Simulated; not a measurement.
# Formation energy of V_H in AlH₃

An H vacancy (V_H) in AlH₃ (R3̄c), in a supercell of 64 atoms, by r²SCAN. Zero on the horizontal axis is the valence edge.

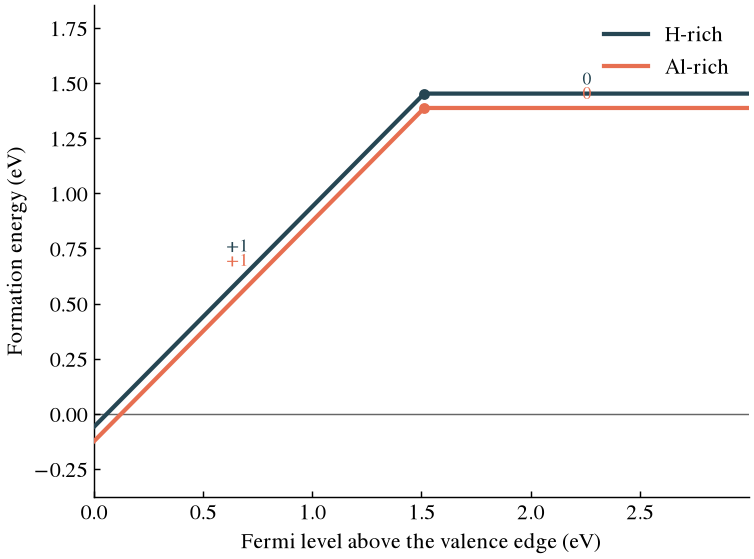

From the valence edge to the conduction edge the lowest charge state goes +1 → 0. The transition level is ε(+1/0) = 1.51 eV, counted from the valence edge. Going from H-rich to Al-rich conditions lowers all formation energies by 0.07 eV and leaves the transition levels where they are. Under H-rich and Al-rich conditions the energy falls below zero for some positions of the Fermi level, where the crystal would take up the defect by itself. Compounds other than the host aren't considered in these limits. Charge states from +1 to −1 were run. In charge state −1 carriers would sit in a band of the host, so it is left out. Charged states carry corrections for the periodic images and the potential's zero, of up to 0.52 eV. The gap is 3.00 eV in r²SCAN, as a rule still less than the measured one. The host's structure is taken as given; whether AlH₃ has it at room conditions isn't tested.

Values given without a source come from calculations.

Wall times in the study that this comes from, which may hold more runs than are used here, all on 2 threads of Arm Neoverse V2, shared host:

| run | level | formula | atoms | charge | k-mesh | cutoff | wall time |
| --- | --- | --- | --- | --- | --- | --- | --- |
| cell relaxation | r2SCAN | AlH3 | 8 | 0 | 8×8×8 | 500 eV | 15 s |
| SCF | r2SCAN | Al16H47 | 63 | -1 | 1×1×1 | 500 eV | 15 s |
| SCF | r2SCAN, spin-polarised | Al16H47 | 63 | 0 | 1×1×1 | 500 eV | 39 s |
| SCF | r2SCAN | Al16H47 | 63 | +1 | 1×1×1 | 500 eV | 13 s |
| SCF | r2SCAN | AlH3 | 8 | 0 | 2×2×2 | 500 eV | 0.77 s |
| SCF, from a saved state | r2SCAN | Al16H47 | 63 | -1 | 1×1×1 | 500 eV | 7.3 s |
| SCF and fields at the nuclei, from a saved state | r2SCAN, spin-polarised | Al16H47 | 63 | 0 | 1×1×1 | 500 eV | 38 s |
| SCF, from a saved state | r2SCAN | Al16H47 | 63 | +1 | 1×1×1 | 500 eV | 7.5 s |
| SCF and bands | r2SCAN | AlH3 | 8 | 0 | 2×2×2 | 500 eV | 7.1 s |
| place-levels (post-processing) | r2SCAN | Al16H47 | 63 | 0 | – | – | 0.09 s |

Each time is that of one step. Some steps read the files of earlier runs, which need not all be listed here.
